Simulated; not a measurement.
## YRh: 5 runs along one coordinate

System: YRh (P4/mmm, 2 atoms in the cell).
Method: DFT PBEsol, scalar-relativistic, plane waves, PAW, no spin polarisation.

The 5 runs differ only in the geometry, by a strain of the cell at fixed fractional positions. Against run 3, the strain is εxx = η and εyy = η. The structure derives from an entry of the Crystallography Open Database.

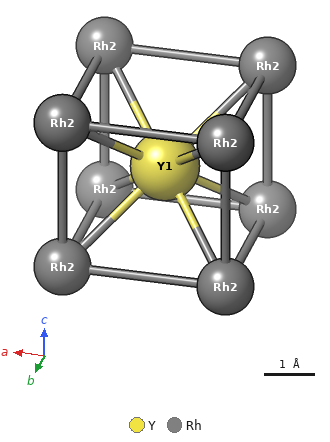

Figure 1. The structure of run 3 (ball-and-stick view of the cell of the calculation, seen at an oblique angle; atoms are numbered from 1 in the order of the input). An atom can appear more than once, as a periodic image.

**Input of run 3**
```yaml
crystal:
  lattice:
    - [3.407, 0.0, 0.0]
    - [0.0, 3.407, 0.0]
    - [0.0, 0.0, 3.30479]
  atoms:
    - { symbol: "Y", position: [0.5, 0.5, 0.5] }
    - { symbol: Rh, position: [0.0, 0.0, 0.0] }
basis:
  ecutwfc: 420
kpoints:
  mp_grid: { grid: [14, 14, 14] }
hamiltonian:
  xc: pbesol
scf:
  occupations: { method: gaussian, width: 0.15 }
output:
  forces: true
  stress: true
  eigenvalues: true
```

Command:
```bash
dft run input.yaml --threads 1 --pin off --max-ram 2560MiB --backend cpu --events-out ev --progress --plain --runs-dir out
```

Run 4 differs from it as follows:
```diff
-    - [3.407, 0.0, 0.0]
-    - [0.0, 3.407, 0.0]
+    - [3.458105, 0.0, 0.0]
+    - [0.0, 3.458105, 0.0]
```

**Results, with one run withheld**

```csv
run,strain parameter η (%),"free energy per atom, from the lowest run given (meV)",pressure (GPa)
1,−3.0000,35.98,9.93
2,−1.5000,9.85,5.23
3,0.0000,0.00,1.14
4,1.5000,?,?
5,3.0000,24.70,−5.45
```

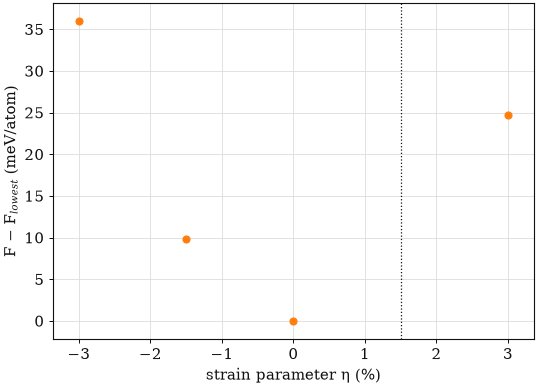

Figure 2. Free energy per atom of the runs given; the dotted line marks run 4.

Fit the runs given and predict run 4.

A quadratic polynomial in the coordinate, fitted to the 4 runs given, misses them by at most 0.32 meV per atom. With x = η + 0.3750, it reads F = 0.92994 − 4.3982 x + 3.3935 x² (meV per atom). At run 4 it gives 4.61 meV per atom, and the run itself gives 5.36. The fit has its minimum at η = 0.2730 %. The fit misses that run by 0.75 meV per atom.

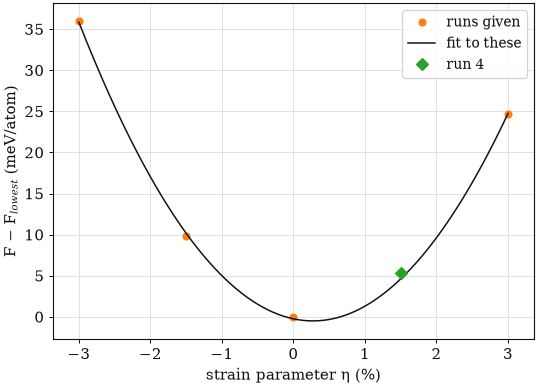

Figure 3. The fit and the withheld run.

**Output, shortened to warnings, some set-up lines, iterations and results (run 4)**
```
Basis set: ecut = 420 eV, 767 PW (Γ), exchange–correlation on 48×48×48 points (8 copies of the dense FFT grid, shifted against one another)
Symmetry: 16 space group operations
k-points: 288 of 2744
Initial density: superposition of atomic densities (neutral atoms: chi_scale 0, normalization atom), corrected by the library's trained network
[...]
SCF iter   1: F=—  HF=-10135.421743 eV  |F-HF|=—  |Δ(HF+E_count)|=         —  Δρ=1.11e-2  dr2=6.89e-2  ethr=1.77e-3  ⟨swp⟩=4.1  Hψ=20842  notcnv=0
SCF iter   2: F=—  HF=-10135.415605 eV  |F-HF|=—  |Δ(HF+E_count)|=   6.14e-3  Δρ=4.27e-3  dr2=1.13e-2  ethr=2.46e-4  ⟨swp⟩=1.0  Hψ=7489  notcnv=0
SCF iter   3: F=—  HF=-10135.414278 eV  |F-HF|=—  |Δ(HF+E_count)|=   1.33e-3  Δρ=8.48e-4  dr2=2.09e-4  ethr=4.05e-5  ⟨swp⟩=1.9  Hψ=5625  notcnv=0
SCF iter   4: F=—  HF=-10135.414251 eV  |F-HF|=—  |Δ(HF+E_count)|=   2.72e-5  Δρ=1.21e-4  dr2=1.16e-5  ethr=7.48e-7  ⟨swp⟩=2.3  Hψ=8756  notcnv=0
SCF iter   5: F=—  HF=-10135.414254 eV  |F-HF|=—  |Δ(HF+E_count)|=   2.95e-6  Δρ=3.47e-5  dr2=3.67e-7  ethr=4.13e-8  ⟨swp⟩=2.2  Hψ=7309  notcnv=0
SCF iter   6: F=-10135.414254 eV  HF=-10135.414254 eV  |F-HF|=1.96e-8  |Δ(HF+E_count)|=   8.04e-8  Δρ=8.51e-6  dr2=3.03e-8  ethr=3.57e-10  ⟨swp⟩=4.9  Hψ=20712  notcnv=0
SCF 1 converged in 6 iterations: F = -10135.414254 eV  dr2 = 3.03e-8
SCF converged after 6 iterations
Free energy (F): -10135.414254 eV
Harris-Foulkes:  -10135.414254 eV  (|F-HF|=1.96e-8)
Internal energy: -10135.402366 eV  (E = F + TS)
E sigma→0 (E₀):  -10135.408310 eV
Entropy (-TS):   -0.011888 eV (-5.944 meV/atom)
Fermi energy:    15.454055 eV
--- Per-component energies (eV) ---
  E_band       = -241.942224
  E_kinetic    = 881.902608
  E_local      = -2559.524322  (includes V_loc(G=0)·N_el)
  E_nonlocal   = 410.987811
  E_hartree    = 915.591775
  E_xc         = -393.374992
  E_vxc        = -477.506721  (∫ρ·V_xc dr)
  E_paw        = -6298.860325  (= ΣΔE_a)
  E_vpaw       = -328.976224  (= ΣTr[D̂ρ^β])
  E_aug_tail   = 0.000850  (compensation charges beyond the density's cutoff)
  E_ewald      = -3092.550743
  E_core_change = 0.424972  (= ΣΔE_core)
  E_smearing   = -0.011888  (= −TS)
  E_closure    = 0.000000  (closes the sum)
  Σ components = -10135.414254   (vs F -10135.414254, Δ=0.00e0)
--- Forces (eV/Å), atoms counted from 1 ---
  atom   1  Y      0.00000000     0.00000000     0.00000000
  atom   2  Rh     0.00000000     0.00000000     0.00000000
  max |Σ_I F_I| component: 2.68e-29 eV/Å
--- Stress (GPa, compression-positive) ---
       -3.444321       0.000000       0.000000
        0.000000      -3.444321       0.000000
        0.000000       0.000000      -0.304179
  P = ⅓ Tr σ = -2.3976 GPa (-23.976 kbar)
```

Cost: 5 timed runs behind this (PBEsol single point; inputs of 2 atoms) needed 4.1 to 9.7 s of wall time each (median 9.3 s), on one thread of Arm Neoverse V1. The hosts were shared with other jobs. The program was a development build.
